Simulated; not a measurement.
# SF+ (triplet): from Hartree-Fock to the top rungs at distance F1–S2 = 5.068 Å, 6-31G

Aim: climb from Hartree-Fock through coupled cluster and multireference methods for SF+ (triplet) at one geometry and basis, and see what each rung misses.

Program: an electronic-structure code, Gaussian basis. Level of theory: 6-31G, core rule «outside noble gas», up to 6 orbitals frozen. These are calculated values, not measurements.

Plan: UHF; CCSD(T) on ROHF; CCSD(T) on UHF; BCCD(T) on ROHF; CISD as a restricted active space (open shells left free, so some higher excitations enter); CCSDT(Q) on UHF; CISDTQ; CCSDTQ on UHF; CASSCF and MRCISD+Q, 4 electrons in 4 orbitals; CASSCF and NEVPT2, 4 electrons in 4 orbitals; CASSCF and MRCISD+Q, 12 electrons in 8 orbitals; CASSCF and NEVPT2, 12 electrons in 8 orbitals; Full CI; Full CI in the symmetry of the determinant.

23 further runs of the same task are left out: 7 for a known fault of the program, 11 that didn't finish, 5 set aside as unsound or not needed. Runs told in other sessions of the task aren't counted.

### Step 1. The geometry

The geometry derives from a PBE0/def2-TZVP stationary point (not a proven minimum). One bond is set to the value named and the two fragments are kept rigid.

2 atoms, charge 1, spin multiplicity 3.

Atoms are counted from 1 here; the program's logs count them from 0.

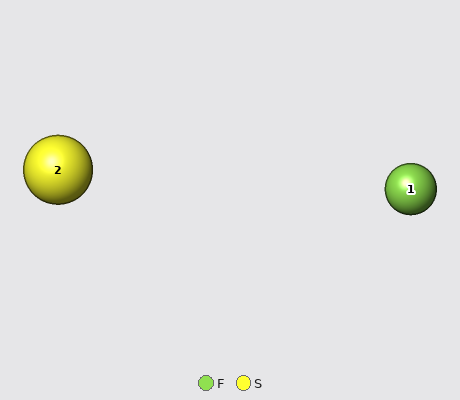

The geometry (fluorine green, sulfur yellow); atoms are numbered from 1 in the order of the file.

In the tables R marks a restricted open-shell determinant and U an unrestricted one; 'pair' is the active space of 4 electrons in 4 orbitals; 'valence' is the active space of 12 electrons in 8 orbitals; energies count from the table's Hartree-Fock row.

### Step 2. UHF

The input, in.yaml:

```yaml
crystal:
  periodic: [false, false, false]
  atoms:
    - {symbol: F, position_ang: [0.000000, 0.000000, 0.000000]}
    - {symbol: S, position_ang: [0.000000, 0.000000, 5.068000]}
basis:
  gaussian: {orbitals: 6-31G}
total_charge: 1
magnetization: {spin_polarized: true, initial_magnetization: 2}
hamiltonian: {xc: hf}
output: {orbitals: {seedname: orbitals}}
```

Launch:

```console
dft run in.yaml --threads 1 --pin off --events-out ev --progress --plain --max-ram 2393MiB
```

Log:

```text
Functional definition: HF
  name "HF"
  cite "Fock, Z. Phys. 61, 126 (1930) doi:10.1007/BF01340294"
  parent pbe
  exchange = exact_x
  correlation = 0
215 factors; integrals over basis functions are off by at most 2.1e-4 eV
mean field evaluation 1: about -13484.2373 eV, gradient 5.2e1 eV
mean field evaluation 2: about -13484.2489 eV, gradient 5.1e1 eV
mean field evaluation 4: about -13484.1189 eV, gradient 5.3e1 eV
mean field evaluation 8: about -13487.6529 eV, gradient 3.9e1 eV
mean field evaluation 16: about -13507.2608 eV, gradient 1.9e-3 eV
mean field evaluation 32: about -13508.8488 eV, gradient 9.3e-2 eV
mean field evaluation 64: about -13508.8492 eV, gradient 9.7e-4 eV
mean field evaluation 96: about -13510.3980 eV, gradient 2.3e0 eV
mean field evaluation 128: about -13510.4173 eV, gradient 5.2e-2 eV
mean field evaluation 160: about -13508.8465 eV, gradient 1.7e-1 eV
mean field evaluation 192: about -13510.4438 eV, gradient 2.1e-1 eV
mean field -13510.44541883 eV, -496.4997114331 hartree, gradient 2.4e-6 eV, S^2 3.001714; 8 other end points of the search recorded, 0 dependent functions left out
reference -13510.44541883 eV, -496.4997114331 hartree; 13, 11 occupied and 9, 11 virtual orbitals, 215 factors
Total energy: -13510.44541883 eV, -496.4997114331 hartree
```

Wall time 0.6 s (1 thread of Arm Neoverse V1, shared host).

From the report: ⟨S²⟩ of the determinant 3.002 (pure triplet: 2.00). The determinant of HF (⟨S²⟩ 3.00) is far from a pure spin state, so its energy mixes those of several spin states; that is harmless only where they are near-degenerate.

### Step 3. CCSD(T) on ROHF

The input, in.yaml:

```yaml
crystal:
  periodic: [false, false, false]
  atoms:
    - {symbol: F, position_ang: [0.000000, 0.000000, 0.000000]}
    - {symbol: S, position_ang: [0.000000, 0.000000, 5.068000]}
basis:
  gaussian: {orbitals: 6-31G}
total_charge: 1
magnetization: {spin_polarized: false, initial_magnetization: 2}
correlation: {method: ccsd_t, electrons: outside_noble_gas}
output: {forces: true}
```

The command is unchanged.

Log, cut to the lines that bear on the results:

```text
Functional definition: HF
  name "HF"
  cite "Fock, Z. Phys. 61, 126 (1930) doi:10.1007/BF01340294"
  parent pbe
[...]
215 factors; integrals over basis functions are off by at most 2.1e-4 eV
[...]
mean field -13507.26760227 eV, -496.3829288285 hartree, gradient 1.0e-10 eV, S^2 2.000000; 29 other end points of the search recorded, 0 dependent functions left out
[...]
determinant -13507.26760227 eV, -496.3829288285 hartree, with singles and doubles -13510.56230214 eV, -496.5040068157 hartree
determinant -13507.26702161 eV, -496.3829074896 hartree, with singles and doubles -13510.56194827 eV, -496.5039938111 hartree
determinant -13507.26613073 eV, -496.3828747504 hartree, with singles and doubles -13510.61064719 eV, -496.5057834635 hartree
determinant -13507.26501923 eV, -496.3828339036 hartree, with singles and doubles -13510.61078536 eV, -496.5057885412 hartree
[...]
unrestricted determinant -13510.44541883 eV, -496.4997114331 hartree, S^2 3.0017
6 core orbitals not correlated: weight in the atoms' cores, before any rotation towards them, 1.000 or more for the frozen orbitals, at most 0.000 for the correlated occupied ones
reference -13501.95747924 eV, -496.1877854064 hartree; 7, 5 occupied and 9, 11 virtual orbitals, 215 factors
second order -12.81224541 eV of doubles, -0.09641532 eV of singles
cycle   1  -5.34706821 eV  change    -1.4e0 eV  update   1.6e-1
[...]
cycle  69  -11.09847880 eV  change   -1.6e-6 eV  update   3.8e-7
perturbative correction 0.05373493 eV, 0.0019747222 hartree
WARN: the results are in doubt because among natural orbitals full CI differs from the method by +0.240 eV
[...]
Total energy: -13513.00222311 eV, -496.5936722573 hartree
Atom 0 at     0.000000     0.000000     0.000000 Å, force    -0.000000     0.000000     0.011162 eV/Å
Atom 1 at     0.000000     0.000000     5.068000 Å, force    -0.000000    -0.000000    -0.011162 eV/Å
Dipole moment:    -0.000000     0.000000     1.900552 e Å
In doubt: among natural orbitals full CI differs from the method by +0.240 eV
```

It took 4.9 s on 1 thread of Arm Neoverse V1, shared host.

From the report: correlation -11.0447 eV; T1 0.322; largest double amplitude 0.06. The program marks this result as in doubt; its last lines say why.

### Step 4. CCSD(T) on UHF

Changes to in.yaml since step 3:

```diff
@@ -8,3 +8,3 @@
 total_charge: 1
-magnetization: {spin_polarized: false, initial_magnetization: 2}
+magnetization: {spin_polarized: true, initial_magnetization: 2}
 correlation: {method: ccsd_t, electrons: outside_noble_gas}
```

The command is unchanged.

Log, cut to the lines that bear on the results:

```text
Functional definition: HF
  name "HF"
  cite "Fock, Z. Phys. 61, 126 (1930) doi:10.1007/BF01340294"
  parent pbe
[...]
215 factors; integrals over basis functions are off by at most 2.1e-4 eV
[...]
mean field -13510.44541883 eV, -496.4997114331 hartree, gradient 2.4e-6 eV, S^2 3.001714; 23 other end points of the search recorded, 0 dependent functions left out
determinant -13510.44541883 eV, -496.4997114331 hartree, with singles and doubles -13513.05200690 eV, -496.5955017779 hartree
determinant -13510.41734887 eV, -496.4986798810 hartree, with singles and doubles -13513.02361767 eV, -496.5944584930 hartree
determinant -13508.84924920 eV, -496.4410532814 hartree, with singles and doubles -13511.14497359 eV, -496.5254195965 hartree
determinant -13508.84923743 eV, -496.4410528487 hartree, with singles and doubles -13511.14518940 eV, -496.5254275272 hartree
[...]
determinant -13510.41734887 eV, -496.4986798810 hartree, with singles and doubles -13513.02362662 eV, -496.5944588219 hartree
6 core orbitals not correlated: weight in the atoms' cores, before any rotation towards them, 1.000 or more for the frozen orbitals, at most 0.000 for the correlated occupied ones
reference -13510.44541883 eV, -496.4997114331 hartree; 7, 5 occupied and 9, 11 virtual orbitals, 215 factors
second order -2.37164514 eV of doubles, -0.00000000 eV of singles
cycle   1  -2.60660895 eV  change   -5.6e-7 eV  update   4.3e-6
[...]
cycle   6  -2.60661026 eV  change   3.6e-10 eV  update   1.3e-8
perturbative correction -0.01458201 eV, -0.0005358789 hartree
[...]
Total energy: -13513.06661110 eV, -496.5960384722 hartree
Atom 0 at     0.000000     0.000000     0.000000 Å, force    -0.000000     0.000000     0.007394 eV/Å
Atom 1 at     0.000000     0.000000     5.068000 Å, force     0.000000     0.000000    -0.007394 eV/Å
Dipole moment:    -0.000000     0.000000     1.821736 e Å
```

It took 3.1 s on 1 thread of Arm Neoverse V1, shared host.

From the report: ⟨S²⟩ of the determinant 3.002 (pure triplet: 2.00); correlation -2.6212 eV; T1 0.004; largest double amplitude 0.05. The determinant of CCSD(T) (⟨S²⟩ 3.00) is far from a pure spin state, so its energy mixes those of several spin states; high orders of coupled cluster remove much of that, low ones don't.

### Step 5. BCCD(T) on ROHF

The input, in.yaml:

```yaml
crystal:
  periodic: [false, false, false]
  atoms:
    - {symbol: F, position_ang: [0.000000, 0.000000, 0.000000]}
    - {symbol: S, position_ang: [0.000000, 0.000000, 5.068000]}
basis:
  gaussian: {orbitals: 6-31G}
total_charge: 1
magnetization: {spin_polarized: false, initial_magnetization: 2}
correlation: {method: bccd_t, electrons: outside_noble_gas}
```

Launched as before.

Log, cut to the lines that bear on the results:

```text
Functional definition: HF
  name "HF"
  cite "Fock, Z. Phys. 61, 126 (1930) doi:10.1007/BF01340294"
  parent pbe
[...]
215 factors; integrals over basis functions are off by at most 2.1e-4 eV
[...]
mean field -13507.26760227 eV, -496.3829288285 hartree, gradient 1.0e-10 eV, S^2 2.000000; 29 other end points of the search recorded, 0 dependent functions left out
[...]
determinant -13507.26760227 eV, -496.3829288285 hartree, with singles and doubles -13510.56230214 eV, -496.5040068157 hartree
determinant -13507.26702161 eV, -496.3829074896 hartree, with singles and doubles -13510.56194827 eV, -496.5039938111 hartree
determinant -13507.26613073 eV, -496.3828747504 hartree, with singles and doubles -13510.61064719 eV, -496.5057834635 hartree
determinant -13507.26501923 eV, -496.3828339036 hartree, with singles and doubles -13510.61078536 eV, -496.5057885412 hartree
[...]
determinant -13501.95747924 eV, -496.1877854064 hartree, with singles and doubles -13510.20423494 eV, -496.4908480887 hartree
determinant -13501.95747924 eV, -496.1877854064 hartree, with singles and doubles -13513.05596042 eV, -496.5956470673 hartree
[...]
unrestricted determinant -13510.44541883 eV, -496.4997114331 hartree, S^2 3.0017
6 core orbitals not correlated: weight in the atoms' cores, before any rotation towards them, 1.000 or more for the frozen orbitals, at most 0.000 for the correlated occupied ones
reference -13501.95747924 eV, -496.1877854064 hartree; 7, 5 occupied and 9, 11 virtual orbitals, 215 factors
second order -12.81224541 eV of doubles, -0.09641532 eV of singles
cycle   1  -11.43240995 eV  change   -3.3e-1 eV  update   6.4e-2
[...]
cycle  15  -11.09041093 eV  change   -2.2e-7 eV  update   1.3e-6
perturbative correction -0.01805212 eV, -0.0006634032 hartree
WARN: these amplitudes may be one of several solutions (largest doubles amplitude 0.05, level shift 18.50 eV)
Total energy: -13513.06594229 eV, -496.5960138939 hartree
```

It took 4.8 s on 1 thread of Arm Neoverse V1, shared host.

From the report: correlation -11.1085 eV; largest double amplitude 0.05. The report flags that the cluster equations may have other roots.

### Step 6. CISD as a restricted active space (open shells left free, so some higher excitations enter)

Changes to in.yaml since step 5:

```diff
@@ -9,2 +9,2 @@
 magnetization: {spin_polarized: false, initial_magnetization: 2}
-correlation: {method: bccd_t, electrons: outside_noble_gas}
+correlation: {active_space: {ras: {orbitals: [5, 2, 9], electrons: 12, max_holes: 2, max_particles: 2}, fixed_orbitals: true}}
```

Launched as before.

Log, cut to the lines that bear on the results:

```text
Functional definition: HF
  name "HF"
  cite "Fock, Z. Phys. 61, 126 (1930) doi:10.1007/BF01340294"
  parent pbe
[...]
215 factors; integrals over basis functions are off by at most 2.1e-4 eV
[...]
mean field -13507.26760227 eV, -496.3829288285 hartree, gradient 1.0e-10 eV, S^2 2.000000; 27 other end points of the search recorded, 0 dependent functions left out
reference -13507.26760227 eV, -496.3829288285 hartree; 13, 11 occupied and 9, 11 virtual orbitals, 215 factors
state -13510.56940063 eV, -496.5042676805 hartree
Total energy: -13510.56940063 eV, -496.5042676805 hartree
```

It took 1.9 s on 1 thread of Arm Neoverse V1, shared host.

From the report: 4,634 determinants.

### Step 7. CCSDT(Q) on UHF

The input, in.yaml:

```yaml
crystal:
  periodic: [false, false, false]
  atoms:
    - {symbol: F, position_ang: [0.000000, 0.000000, 0.000000]}
    - {symbol: S, position_ang: [0.000000, 0.000000, 5.068000]}
basis:
  gaussian: {orbitals: 6-31G}
total_charge: 1
magnetization: {spin_polarized: true, initial_magnetization: 2}
correlation: {method: ccsdt_q, electrons: outside_noble_gas}
```

Same command.

Log, cut to the lines that bear on the results:

```text
Functional definition: HF
  name "HF"
  cite "Fock, Z. Phys. 61, 126 (1930) doi:10.1007/BF01340294"
  parent pbe
[...]
344 factors; integrals over basis functions are off by at most 4.6e-8 eV
[...]
mean field -13510.44543503 eV, -496.4997120287 hartree, gradient 2.4e-6 eV, S^2 3.001714; 23 other end points of the search recorded, 0 dependent functions left out
determinant -13510.44543503 eV, -496.4997120287 hartree, with singles and doubles -13513.05206348 eV, -496.5955038573 hartree
determinant -13510.41736487 eV, -496.4986804692 hartree, with singles and doubles -13513.02367414 eV, -496.5944605682 hartree
determinant -13508.84925910 eV, -496.4410536451 hartree, with singles and doubles -13511.14503640 eV, -496.5254219048 hartree
determinant -13508.84924733 eV, -496.4410532124 hartree, with singles and doubles -13511.14524362 eV, -496.5254295197 hartree
[...]
determinant -13507.25471617 eV, -496.3824552730 hartree, with singles and doubles -13510.59430891 eV, -496.5051830426 hartree
determinant -13510.44543503 eV, -496.4997120287 hartree, with singles and doubles -13513.05208375 eV, -496.5955046022 hartree
determinant -13510.41736487 eV, -496.4986804692 hartree, with singles and doubles -13513.02368319 eV, -496.5944609008 hartree
6 core orbitals not correlated: weight in the atoms' cores, before any rotation towards them, 1.000 or more for the frozen orbitals, at most 0.000 for the correlated occupied ones
reference -13510.44543503 eV, -496.4997120287 hartree; 7, 5 occupied and 9, 11 virtual orbitals, 344 factors
second order -2.37170449 eV of doubles, -0.00000000 eV of singles
cycle   1  -2.53608935 eV  change   -1.6e-1 eV  update   2.7e-2
[...]
cycle  13  -2.62357039 eV  change    2.3e-7 eV  update   7.2e-7
perturbative correction -0.00160737 eV, -0.0000590698 hartree
Total energy: -13513.07061280 eV, -496.5961855321 hartree
```

Run time: 7 s. Hardware: 1 thread of Arm Neoverse V1, shared host.

From the report: ⟨S²⟩ of the determinant 3.002 (pure triplet: 2.00); correlation -2.6252 eV; T1 0.003; largest double amplitude 0.05. The determinant of CCSDT(Q) (⟨S²⟩ 3.00) is far from a pure spin state, so its energy mixes those of several spin states; high orders of coupled cluster remove much of that, low ones don't.

### Step 8. CISDTQ

The input, in.yaml:

```yaml
crystal:
  periodic: [false, false, false]
  atoms:
    - {symbol: F, position_ang: [0.000000, 0.000000, 0.000000]}
    - {symbol: S, position_ang: [0.000000, 0.000000, 5.068000]}
basis:
  gaussian: {orbitals: 6-31G}
total_charge: 1
magnetization: {spin_polarized: false, initial_magnetization: 2}
correlation: {active_space: {ras: {orbitals: [5, 2, 9], electrons: 12, max_holes: 4, max_particles: 4}, fixed_orbitals: true}}
```

Launched as before.

Log, cut to the lines that bear on the results:

```text
Functional definition: HF
  name "HF"
  cite "Fock, Z. Phys. 61, 126 (1930) doi:10.1007/BF01340294"
  parent pbe
[...]
215 factors; integrals over basis functions are off by at most 2.1e-4 eV
[...]
mean field -13507.26760227 eV, -496.3829288285 hartree, gradient 1.0e-10 eV, S^2 2.000000; 27 other end points of the search recorded, 0 dependent functions left out
reference -13507.26760227 eV, -496.3829288285 hartree; 13, 11 occupied and 9, 11 virtual orbitals, 215 factors
state -13513.00825665 eV, -496.5938939858 hartree
Total energy: -13513.00825665 eV, -496.5938939858 hartree
```

It took 23 s on 1 thread of Arm Neoverse V1, shared host.

From the report: 530,984 determinants.

### Step 9. CCSDTQ on UHF

The input, in.yaml:

```yaml
crystal:
  periodic: [false, false, false]
  atoms:
    - {symbol: F, position_ang: [0.000000, 0.000000, 0.000000]}
    - {symbol: S, position_ang: [0.000000, 0.000000, 5.068000]}
basis:
  gaussian: {orbitals: 6-31G}
total_charge: 1
magnetization: {spin_polarized: true, initial_magnetization: 2}
correlation: {method: ccsdtq, electrons: outside_noble_gas}
```

The command is unchanged.

Log, cut to the lines that bear on the results:

```text
Functional definition: HF
  name "HF"
  cite "Fock, Z. Phys. 61, 126 (1930) doi:10.1007/BF01340294"
  parent pbe
[...]
344 factors; integrals over basis functions are off by at most 4.6e-8 eV
[...]
mean field -13510.44543503 eV, -496.4997120287 hartree, gradient 2.4e-6 eV, S^2 3.001714; 23 other end points of the search recorded, 0 dependent functions left out
determinant -13510.44543503 eV, -496.4997120287 hartree, with singles and doubles -13513.05206348 eV, -496.5955038573 hartree
determinant -13510.41736487 eV, -496.4986804692 hartree, with singles and doubles -13513.02367414 eV, -496.5944605682 hartree
determinant -13508.84925910 eV, -496.4410536451 hartree, with singles and doubles -13511.14503640 eV, -496.5254219048 hartree
determinant -13508.84924733 eV, -496.4410532124 hartree, with singles and doubles -13511.14524362 eV, -496.5254295197 hartree
[...]
determinant -13507.25758172 eV, -496.3825605801 hartree, with singles and doubles -13510.60602825 eV, -496.5056137204 hartree
determinant -13507.25471617 eV, -496.3824552730 hartree, with singles and doubles -13510.59430891 eV, -496.5051830426 hartree
determinant -13510.44543503 eV, -496.4997120287 hartree, with singles and doubles -13513.05208375 eV, -496.5955046022 hartree
determinant -13510.41736487 eV, -496.4986804692 hartree, with singles and doubles -13513.02368319 eV, -496.5944609008 hartree
6 core orbitals not correlated: weight in the atoms' cores, before any rotation towards them, 1.000 or more for the frozen orbitals, at most 0.000 for the correlated occupied ones
reference -13510.44543503 eV, -496.4997120287 hartree; 7, 5 occupied and 9, 11 virtual orbitals, 344 factors
second order -2.37170449 eV of doubles, -0.00000000 eV of singles
cycle   1  -2.53608935 eV  change   -1.6e-1 eV  update   2.7e-2
[...]
cycle  13  -2.62518114 eV  change    3.2e-7 eV  update   1.4e-6
Total energy: -13513.07061617 eV, -496.5961856560 hartree
```

It took 58 s on 1 thread of Arm Neoverse V1, shared host; peak memory 0.61 GiB.

From the report: ⟨S²⟩ of the determinant 3.002 (pure triplet: 2.00); correlation -2.6252 eV; T1 0.003; largest double amplitude 0.05. The determinant of CCSDTQ (⟨S²⟩ 3.00) is far from a pure spin state, so its energy mixes those of several spin states; high orders of coupled cluster remove much of that, low ones don't.

### Step 10. CASSCF and MRCISD+Q, 4 electrons in 4 orbitals

The input, in.yaml:

```yaml
crystal:
  periodic: [false, false, false]
  atoms:
    - {symbol: F, position_ang: [0.000000, 0.000000, 0.000000]}
    - {symbol: S, position_ang: [0.000000, 0.000000, 5.068000]}
basis:
  gaussian: {orbitals: 6-31G}
total_charge: 1
magnetization: {spin_polarized: false, initial_magnetization: 2}
correlation: {method: fic_mrcisd_q, electrons: outside_noble_gas, active_space: {window: {electrons: 4, orbitals: 4}}}
```

Same command.

Log, cut to the lines that bear on the results:

```text
Functional definition: HF
  name "HF"
  cite "Fock, Z. Phys. 61, 126 (1930) doi:10.1007/BF01340294"
  parent pbe
[...]
215 factors; integrals over basis functions are off by at most 2.1e-4 eV
[...]
mean field -13507.26760227 eV, -496.3829288285 hartree, gradient 8.7e-6 eV, S^2 2.000000; 25 other end points of the search recorded, 0 dependent functions left out
reference -13507.26760227 eV, -496.3829288285 hartree; 13, 11 occupied and 9, 11 virtual orbitals, 215 factors
state -13510.41751482 eV, -496.4986859799 hartree
contracted CI cycle   1: correlation 0.00000000 eV, 0.0000000000 hartree, residual 1.71e1 eV
contracted CI cycle   2: correlation -2.51413921 eV, -0.0923929117 hartree, residual 2.02e0 eV
contracted CI cycle   3: correlation -2.56707156 eV, -0.0943381399 hartree, residual 3.30e-1 eV
contracted CI cycle   4: correlation -2.56875069 eV, -0.0943998467 hartree, residual 4.42e-2 eV
contracted CI cycle   5: correlation -2.56877628 eV, -0.0944007870 hartree, residual 5.30e-3 eV
contracted CI cycle   6: correlation -2.56877674 eV, -0.0944008039 hartree, residual 1.26e-3 eV
state -13510.41751482 eV, -496.4986859799 hartree; corrected -13513.05269978 eV, -496.5955272408 hartree
Total energy: -13513.05269978 eV, -496.5955272408 hartree
```

It took 1.8 s on 1 thread of Arm Neoverse V1, shared host.

From the report: 10 determinants; active occupations 1.00, 1.00, 1.00, 1.00.

### Step 11. CASSCF and NEVPT2, 4 electrons in 4 orbitals

Changes to in.yaml since step 10:

```diff
@@ -9,2 +9,2 @@
 magnetization: {spin_polarized: false, initial_magnetization: 2}
-correlation: {method: fic_mrcisd_q, electrons: outside_noble_gas, active_space: {window: {electrons: 4, orbitals: 4}}}
+correlation: {method: sc_nevpt2, electrons: outside_noble_gas, active_space: {window: {electrons: 4, orbitals: 4}}}
```

The command is unchanged.

Log, cut to the lines that bear on the results:

```text
Functional definition: HF
  name "HF"
  cite "Fock, Z. Phys. 61, 126 (1930) doi:10.1007/BF01340294"
  parent pbe
[...]
215 factors; integrals over basis functions are off by at most 2.1e-4 eV
[...]
mean field -13507.26760227 eV, -496.3829288285 hartree, gradient 8.7e-6 eV, S^2 2.000000; 25 other end points of the search recorded, 0 dependent functions left out
reference -13507.26760227 eV, -496.3829288285 hartree; 13, 11 occupied and 9, 11 virtual orbitals, 215 factors
state -13510.41751482 eV, -496.4986859799 hartree
state -13510.41751482 eV, -496.4986859799 hartree; corrected -13512.79217561 eV, -496.5859531540 hartree
Total energy: -13512.79217561 eV, -496.5859531540 hartree
```

Run time: 1.5 s. Hardware: 1 thread of Arm Neoverse V1, shared host.

From the report: 10 determinants; active occupations 1.00, 1.00, 1.00, 1.00.

(Continued in part 2 of 2.)
